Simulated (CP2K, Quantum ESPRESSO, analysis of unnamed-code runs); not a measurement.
## H_i (8-fold void) in RbCl (Fm-3m): how far do the levels depend on the basis and the functional? (CP2K)

We place the charge-transition levels of H_i (8-fold void) in RbCl (Fm-3m) with atom-centred orbitals, then repeat the energies at other levels of method to see what holds. Model: a cell of 64 host atoms with 1 H put in.

Calculated with CP2K 2026.2; CP2K Gaussian and plane waves DFT, PBEsol, SR-DZVP basis, GTH potentials; charged supercells in a uniform background, point-charge correction with alignment at far sites; the defect is named by its starting site, which the atom put in leaves on relaxing, at some charges or all; energies and band edges count from a defect-free reference that was run again at each level.

### 1. Set-up

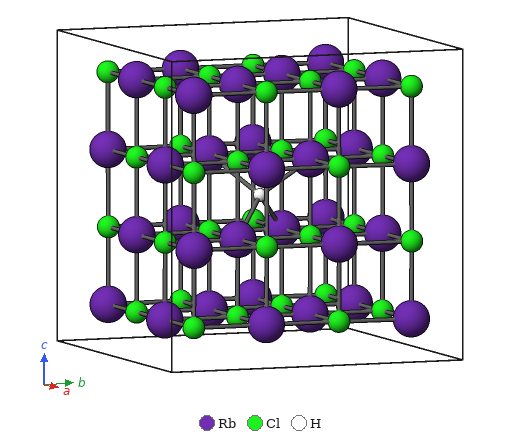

Start, viewed slightly off an axis; rubidium purple, chlorine green, hydrogen white.

The cell holds 65 atoms: 32 Rb, 32 Cl and 1 H. Its edges and angles: a = 13.235 Å, b = 13.235 Å, c = 13.235 Å, α = 90.0°, β = 90.0°, γ = 90.0°. It derives from RbCl (space group Fm-3m). Nearest the centre at fractional (0.376, 0.375, 0.376): H65 at 0.00 Å, Rb57 at 2.84 Å, Cl46 at 2.85 Å, Cl53 at 2.86 Å, Cl31 at 2.86 Å, Rb34 at 2.86 Å, Rb12 at 2.86 Å, Cl8 at 2.87 Å.

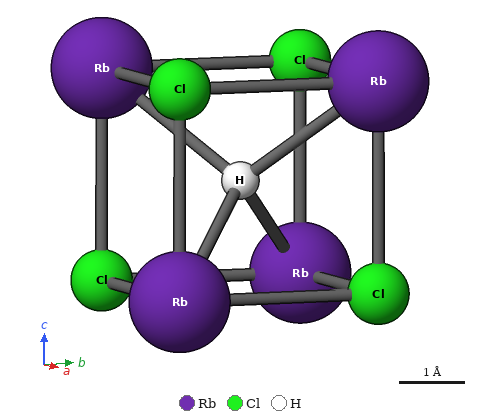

The atoms within 5 Å of the centre.

The host's dielectric constants go in as inputs: 2.39 for the electrons alone, 5.39 with the ions, from a response run on this crystal (DFPT, PBEsol, Quantum ESPRESSO) at that run's own cell.

The cell's shortest repeat is 13.2 Å.

The lattice is that of the generated start and is not relaxed at this level, so the cell is under some stress. The defect cells started from host positions that belonged to a slightly different cell and were relaxed from there (far atoms can keep part of that offset, which is not corrected); the defect-free reference was therefore run again, with its atoms relaxed in this cell from the symmetric sites after random displacements of about 0.02 Å, and all energies, band edges, site potentials and the largest displacements by state count from it. The distances above are those of the first positions.

### 2. Band edges

Levels are counted from the valence top, which comes from the defect-free supercell, zone centre alone; the energy of the host comes from the defect-free supercell at the defects' own k-points, so that the host's part of the sampling error cancels.

The reference run again (same program, basis, grids and k-point as the defect cells; input and log not shown here) gives a total energy of -34055.305 eV, 0.013 eV below the mismatched cell, a highest filled level at -0.180 eV and a lowest empty one at 4.537 eV on its own zero.

The gap at this level is 4.72 eV.

Test of the sampling: at the zone centre alone the host's energy lies 7 meV an atom above its value on a dense mesh of the primitive cell, both taken in plane waves, close enough for the relaxations.

### 3. Relaxing each charge state

Each state starts from the atoms near the defect displaced at random, so that no symmetry of the ideal site is imposed. An odd electron count needs spin polarisation, and the total moment is held fixed to keep the state apart from its neighbours in spin. Charge −1 is shown in full.

defect.inp

```
&GLOBAL
  PROJECT defect
  RUN_TYPE GEO_OPT
  PRINT_LEVEL LOW
&END GLOBAL
&FORCE_EVAL
  METHOD QS
  &DFT
    BASIS_SET_FILE_NAME BASIS_MOLOPT
    POTENTIAL_FILE_NAME GTH_POTENTIALS
    CHARGE -1
    &MGRID
      CUTOFF 500
      REL_CUTOFF 45
      NGRIDS 5
    &END MGRID
    &QS
      METHOD GPW
      EPS_DEFAULT 1.0E-10
      EXTRAPOLATION USE_PREV_P
    &END QS
    &SCF
      SCF_GUESS ATOMIC
      EPS_SCF 1.0E-5
      MAX_SCF 150
      ADDED_MOS 16
      CHOLESKY OFF
      EPS_EIGVAL 1.0E-7
      &DIAGONALIZATION ON
        ALGORITHM STANDARD
      &END DIAGONALIZATION
      &MIXING ON
        METHOD BROYDEN_MIXING
        ALPHA 0.4
        BETA 1.5
        NBUFFER 8
      &END MIXING
      &SMEAR ON
        METHOD FERMI_DIRAC
        ELECTRONIC_TEMPERATURE [K] 116.045
      &END SMEAR
    &END SCF
    &XC
      &XC_FUNCTIONAL
        &GGA_X_PBE_SOL
        &END GGA_X_PBE_SOL
        &GGA_C_PBE_SOL
        &END GGA_C_PBE_SOL
      &END XC_FUNCTIONAL
    &END XC
    &PRINT
      &KPOINTS ON
      &END KPOINTS
      &MULLIKEN ON
        &EACH
          QS_SCF 0
          GEO_OPT 0
          CELL_OPT 0
          MD 0
        &END EACH
        ADD_LAST NUMERIC
      &END MULLIKEN
      &MO ON
        ENERGIES T
        OCCUPATION_NUMBERS T
        &EACH
          QS_SCF 0
          GEO_OPT 0
          CELL_OPT 0
          MD 0
        &END EACH
        ADD_LAST NUMERIC
      &END MO
      &E_DENSITY_CUBE ON
        STRIDE 2 2 2
        &EACH
          QS_SCF 0
          GEO_OPT 0
          CELL_OPT 0
          MD 0
        &END EACH
        ADD_LAST NUMERIC
      &END E_DENSITY_CUBE
      &V_HARTREE_CUBE ON
        STRIDE 2 2 2
        &EACH
          QS_SCF 0
          GEO_OPT 0
          CELL_OPT 0
          MD 0
        &END EACH
        ADD_LAST NUMERIC
      &END V_HARTREE_CUBE
    &END PRINT
  &END DFT
  &SUBSYS
    &CELL
      A 13.2348292000 0.0000000000 0.0000000000
      B 0.0000000000 13.2348292000 0.0000000000
      C 0.0000000000 0.0000000000 13.2348292000
      PERIODIC XYZ
    &END CELL
    &COORD
      Rb  0.0063094031 0.0195878406 0.0080882937
      Rb  0.0217664031 3.3231698406 3.3192012938
      Rb  3.3171284031 0.0148568406 3.3083212937
      Rb  3.3043524031 3.3149748406 0.0090852937
      Cl  0.0223204031 0.0220358406 3.3083162937
      Cl  -0.0019015969 3.3264948406 0.0168842937
      Cl  3.3068024031 0.0093818406 0.0091662937
      Cl  3.3278497556 3.3552723185 3.2877659733
      Rb  0.0101614031 0.0072098406 6.6044682938
      Rb  0.0151894031 3.3056358406 9.9192242938
      Rb  3.3138034031 0.0111638406 9.9127002937
      Rb  3.2731590832 3.3317159471 6.6002622167
      Cl  0.0150824031 0.0024518406 9.9123062937
      Cl  0.0183154031 3.3055718406 6.6192532937
      Cl  3.3083584031 0.0141678406 6.6089122938
      Cl  3.3166754031 3.3102908406 9.9190432938
      Rb  0.0133574031 6.6206948406 0.0251192937
      Rb  0.0084544031 9.9255068406 3.3051562938
      Rb  3.3187505134 6.5946596990 3.3478143594
      Rb  3.3034234031 9.9164048406 -0.0045367063
      Cl  0.0150834031 6.6241808406 3.3243282938
      Cl  0.0017014031 9.9271168406 0.0088572937
      Cl  3.3174014031 6.6139798406 0.0025932937
      Cl  3.3063674031 9.9186118406 3.2977262937
      Rb  0.0050474031 6.6073818406 6.6255032938
      Rb  0.0140924031 9.9076578406 9.9071632938
      Rb  3.3169724031 6.6154018406 9.9063692938
      Rb  3.3004124031 9.9158778406 6.5965012938
      Cl  0.0162234031 6.6062938406 9.9272862938
      Cl  0.0030784031 9.9065838406 6.6077942938
      Cl  3.3438879001 6.6492172366 6.6112801852
      Cl  3.3205574031 9.9090758406 9.9033692937
      Rb  6.6053494031 -0.0048621594 0.0174772937
      Rb  6.6290336028 3.2868325754 3.2706810095
      Rb  9.9159914031 0.0226718406 3.3167882937
      Rb  9.9078494031 3.3131688406 0.0215222937
      Cl  6.6193904031 0.0088598406 3.3155972938
      Cl  6.6066674031 3.2955898406 0.0150542937
      Cl  9.9074244031 0.0121558406 0.0144372937
      Cl  9.9222804031 3.3282438406 3.3252192938
      Rb  6.6070914031 0.0130858406 6.6185442938
      Rb  6.6206124031 3.3032878406 9.9177612938
      Rb  9.9172724031 0.0050778406 9.9186772938
      Rb  9.9178524031 3.3161488406 6.6263382937
      Cl  6.6168554031 0.0052598406 9.9199862938
      Cl  6.5812259358 3.2831406004 6.6078722099
      Cl  9.9105454031 0.0164318406 6.6178342937
      Cl  9.9137224031 3.3098698406 9.9255922938
      Rb  6.6167794031 6.5966328406 0.0086432937
      Rb  6.6059344031 9.9109238406 3.3090892937
      Rb  9.9238564031 6.6228548406 3.3196532937
      Rb  9.9074624031 9.9147298406 0.0010492937
      Cl  6.5957691552 6.6473452850 3.2800080827
      Cl  6.6026374031 9.8970748406 0.0083622937
      Cl  9.9175814031 6.6144758406 0.0209262937
      Cl  9.9092324031 9.9318978406 3.3083962937
      Rb  6.6617356073 6.6082948383 6.6087621440
      Rb  6.6155614031 9.9043928406 9.9104232938
      Rb  9.9206264031 6.6070948406 9.9203642937
      Rb  9.9059764031 9.9193718406 6.6053302938
      Cl  6.6252444031 6.6072898406 9.9121732937
      Cl  6.6067444031 9.9164138406 6.6109352937
      Cl  9.9089354031 6.6167198406 6.6218412938
      Cl  9.9247104031 9.9111238406 9.9036942938
      H   5.0233717798 4.9478417811 4.9618215275
    &END COORD
    &KIND Rb
      BASIS_SET DZVP-MOLOPT-SR-GTH-q9
      POTENTIAL GTH-PBE-q9
    &END KIND
    &KIND Cl
      BASIS_SET DZVP-MOLOPT-SR-GTH-q7
      POTENTIAL GTH-PBE-q7
    &END KIND
    &KIND H
      BASIS_SET DZVP-MOLOPT-SR-GTH-q1
      POTENTIAL GTH-PBE-q1
    &END KIND
    &PRINT
      &ATOMIC_COORDINATES ON
      &END ATOMIC_COORDINATES
      &CELL ON
      &END CELL
    &END PRINT
  &END SUBSYS
  &PRINT
    &FORCES ON
    &END FORCES
  &END PRINT
&END FORCE_EVAL
&MOTION
  &GEO_OPT
    OPTIMIZER BFGS
    MAX_ITER 80
    MAX_FORCE [eV*angstrom^-1] 0.04
    RMS_FORCE [eV*angstrom^-1] 0.04
    MAX_DR 5.0E-2
    RMS_DR 3.0E-2
  &END GEO_OPT
  &PRINT
    &TRAJECTORY ON
    &END TRAJECTORY
    &CELL ON
    &END CELL
    &FORCES ON
    &END FORCES
    &RESTART OFF
    &END RESTART
    &RESTART_HISTORY OFF
    &END RESTART_HISTORY
  &END PRINT
&END MOTION
```

The run is started by

```bash
$ OMP_NUM_THREADS=1 cp2k.psmp -i defect.inp -o defect.out
```

Numbers of over 12 decimals in the logs are rounded to 6 here.

Log:

```text
CP2K| version string:                                       CP2K version 2026.2
 CP2K| Input file name                                                defect.inp

[...]
GLOBAL| Basis set file name                                        BASIS_MOLOPT
 GLOBAL| Potential file name                                      GTH_POTENTIALS
[...]
GLOBAL| Project name                                                     defect
 GLOBAL| Run type                                                        GEO_OPT
[...]
GLOBAL| Total number of message passing processes                             1
 GLOBAL| Number of threads for this process                                    1
[...]
CELL| Volume [angstrom^3]:                                          2318.221999
 CELL| Vector a [angstrom]:      13.235     0.000     0.000   |a| =    13.234829
 CELL| Vector b [angstrom]:       0.000    13.235     0.000   |b| =    13.234829
 CELL| Vector c [angstrom]:       0.000     0.000    13.235   |c| =    13.234829
 CELL| Angle (b,c), alpha [degree]:                                    90.000000
 CELL| Angle (a,c), beta  [degree]:                                    90.000000
 CELL| Angle (a,b), gamma [degree]:                                    90.000000
 CELL| Numerically orthorhombic:                                             YES
 CELL| Periodicity                                                           XYZ

[...]
TOTAL NUMBERS AND MAXIMUM NUMBERS

  Total number of            - Atomic kinds:                                   3
                             - Atoms:                                         65
                             - Shell sets:                                    65
                             - Shells:                                       355
                             - Primitive Cartesian functions:                357
                             - Cartesian basis functions:                    933
                             - Spherical basis functions:                    869

  Maximum angular momentum of- Orbital basis functions:                        2
                             - Local part of the GTH pseudopotential:          2
                             - Non-local part of the GTH pseudopotential:      3

 MODULE QUICKSTEP: ATOMIC COORDINATES IN ANGSTROM

   Atom Kind Element         X             Y             Z       Z(eff)     Mass
[... as in the input ...]

 SCF PARAMETERS         Density guess:                                    ATOMIC
                        --------------------------------------------------------
                        max_scf:                                             150
                        max_scf_history:                                       0
                        max_diis:                                              4
                        --------------------------------------------------------
                        eps_scf:                                        1.00E-05
                        eps_scf_history:                                0.00E+00
                        eps_diis:                                       1.00E-01
                        eps_eigval:                                     1.00E-07
                        --------------------------------------------------------
                        level_shift [a.u.]:                             0.000000
                        added MOs                                        16    0
                        --------------------------------------------------------
                        Mixing method:                            BROYDEN_MIXING
                                                charge density mixing in g-space
                        --------------------------------------------------------
                        Smear method:                                FERMI_DIRAC
                        Electronic temperature [K]:                        116.0
                        Electronic temperature [a.u.]:                  3.67E-04
                        Accuracy threshold:                             1.00E-10
                        --------------------------------------------------------
                        No outer SCF

 BFGS| Use rational function optimization for step estimation:                NO
 BFGS| Use model Hessian for initial guess:                                  YES
 BFGS| Restart Hessian:                                                       NO
 BFGS| Trust radius:                                                       0.472

[...]
***                     STARTING GEOMETRY OPTIMIZATION                      ***
 ***                                   BFGS                                  ***
[...]
Extrapolation method: initial_guess

 Number of electrons:                                                        514
 Number of occupied orbitals:                                                257
 Number of molecular orbitals:                                               273

 Number of orbital functions:                                                869
 Number of independent orbital functions:                                    869

 SCF WAVEFUNCTION OPTIMIZATION

  Step     Update method    Convergence         Total energy    Change
[...]
OPT| Convergence limit for maximum step size                       0.0500000000
 OPT| Maximum step size is converged                                         YES
 OPT|
 OPT| RMS step size                                                 0.0044553814
 OPT| Convergence limit for RMS step size                           0.0300000000
 OPT| RMS step size is converged                                             YES
 OPT|
 OPT| Maximum gradient                                              0.0005647271
 OPT| Convergence limit for maximum gradient                        0.0007778762
 OPT| Maximum gradient is converged                                          YES
 OPT|
 OPT| RMS gradient                                                  0.0002418816
 OPT| Convergence limit for RMS gradient                            0.0007778762
 OPT| RMS gradient is converged                                              YES
 OPT| **************************************************************************

[...]
***                    GEOMETRY OPTIMIZATION COMPLETED                      ***
[...]
write_final_structure: Optimization converged, writing XYZ file gladly:
  defect-FINAL-1_6.xyz

 write_final_structure: Optimization converged, writing CIF file gladly:
  defect-FINAL-1_6.cif

 write_final_structure: Done!

                    Reevaluating energy at the minimum

 Extrapolation method: previous_p

 Number of electrons:                                                        514
 Number of occupied orbitals:                                                257
 Number of molecular orbitals:                                               273

 Number of orbital functions:                                                869
 Number of independent orbital functions:                                    869

 SCF WAVEFUNCTION OPTIMIZATION

  Step     Update method    Convergence         Total energy    Change
  ------------------------------------------------------------------------------
     1 Broy./Diag. 0.40E+00     0.00000626     -1251.8969517048 -1.25E+03

  *** SCF run converged in     1 steps ***

  Electronic density on regular grids:       -513.9999999998        0.0000000002
  Core density on regular grids:              512.9999999491       -0.0000000509
  Total charge density on r-space grids:       -1.0000000506
  Total charge density g-space grids:          -1.0000000506

  Overlap energy of the core charge distribution:               0.000000
  Self energy of the core charge distribution:              -2572.474922
  Core Hamiltonian energy:                                    580.185433
  Hartree energy:                                             952.328096
  Exchange-correlation energy:                               -211.935559
  Electronic entropic energy:                                  -0.000000
  Fermi energy:                                                 0.156461

  Total energy:                                             -1251.896952
  Total energy (extrapolated to T->0):                      -1251.896952

 MO| EIGENVALUES AND OCCUPATION NUMBERS
 MO|
 MO|  Index      Eigenvalue [a.u.]        Eigenvalue [eV]             Occupation
 [... lower levels ...]
 MO|    248              -0.005771              -0.157041               2.000000
 MO|    249              -0.005747              -0.156372               2.000000
 MO|    250              -0.005714              -0.155493               2.000000
 MO|    251              -0.004481              -0.121947               2.000000
 MO|    252              -0.004459              -0.121348               2.000000
 MO|    253              -0.004425              -0.120419               2.000000
 MO|    254              -0.002733              -0.074371               2.000000
 MO|    255              -0.002644              -0.071958               2.000000
 MO|    256              -0.002576              -0.070108               2.000000
 MO|    257               0.103848               2.825861               2.000000
[...]
MO|    269               0.247547               6.736105               0.000000
 MO|    270               0.247637               6.738542               0.000000
 MO|    271               0.247643               6.738722               0.000000
 MO|    272               0.247671               6.739481               0.000000
 MO|    273               0.250248               6.809607               0.000000
 MO| Sum:                                                             514.000000
 MO| E(Fermi):            0.156461 a.u.          4.257530 eV
 MO| Band gap:            0.064076 a.u.          1.743584 eV

 The electron density is written in Cube    file format to the file:

 defect-ELECTRON_DENSITY-1_6.cube

 !-----------------------------------------------------------------------------!
                     Mulliken Population Analysis

 #  Atom  Element  Kind  Atomic population                           Net charge
       1     Rb       1          8.470365                              0.529635
       2     Rb       1          8.469745                              0.530255
       3     Rb       1          8.469761                              0.530239
       4     Rb       1          8.469919                              0.530081
       5     Cl       2          7.540249                             -0.540249
       6     Cl       2          7.540232                             -0.540232
       7     Cl       2          7.540240                             -0.540240
       8     Cl       2          7.512198                             -0.512198
       9     Rb       1          8.469189                              0.530811
      10     Rb       1          8.469190                              0.530810
[...]
61     Cl       2          7.540776                             -0.540776
      62     Cl       2          7.540766                             -0.540766
      63     Cl       2          7.540926                             -0.540926
      64     Cl       2          7.542508                             -0.542508
      65     H        3          0.963790                              0.036210
 # Total charge                            514.000000                 -1.000000

 !-----------------------------------------------------------------------------!

 ENERGY| Total FORCE_EVAL ( QS ) energy [hartree]          -1251.896952
```

It took 22 min on 1 thread of Arm Neoverse V1, shared host; peak memory 3.9 GiB.

The steps and moves of this run count from the displaced start.

[end of part 1 of 2]

[Logs are printed without paths, hosts, clocks, repeated set-up lines and the standing remarks that a program may print on its own settings, such as how far it seeks lower states.]

[Hosts, paths, dates, database ids (printed as entryN), source tags and the programs' standing remarks are cut or masked in the printed files.]

[For some hosts the program warned that the k-mesh of the response run may be too coarse for force constants and the static dielectric constant; such warnings are not shown here.]

[Charge tables in the logs are Mulliken or Hirshfeld populations, whose sizes and signs can differ; where basis functions stand at a vacancy, SIESTA counts their charge against the missing atom's valence.]

[In relaxation paths of CP2K, step 0 can be the structure after the first move, since the trajectory file begins there, and the last row can be the final structure solved once more.]

[This study's Quantum ESPRESSO runs used version 7.5.]
